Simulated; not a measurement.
# Li on the Si site in SiO₂: how the atoms around it move

Li on the Si site in SiO₂, a crystal with space group P3₁21: neutral, in a supercell of 72 atoms whose total spin moment was set to 1 μB. The atoms were relaxed with r²SCAN.

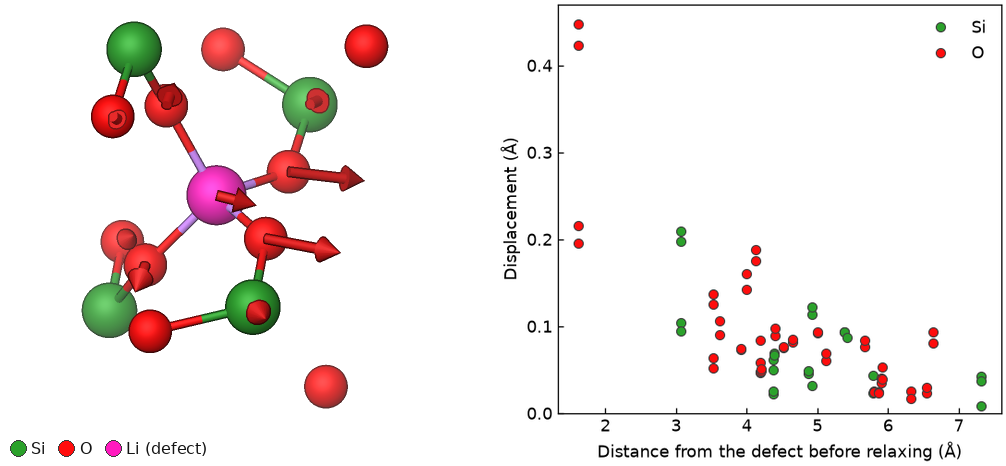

Left: the surroundings of the defect before relaxing, with arrows 3 times as long as the displacements. Right: how far each other atom moves.

The nearest neighbours of the Li atom are four O. Their distance from it grows from 1.61 to 1.84 Å on average. They don't all do so alike: afterwards they lie between 1.81 and 1.87 Å away. Li itself leaves the site's centre by 0.21 Å. The largest displacement of another atom is 0.45 Å; beyond 4.9 Å, half the shortest distance between a defect and its periodic image, no atom moves by more than 0.13 Å.

Measured cost: 11 min on 4 threads of Arm Neoverse V1, shared host (relaxation of atoms, r2SCAN, spin-polarised, LiSi23O48, 72 atoms, k-mesh 1×1×1, cutoff 500 eV).
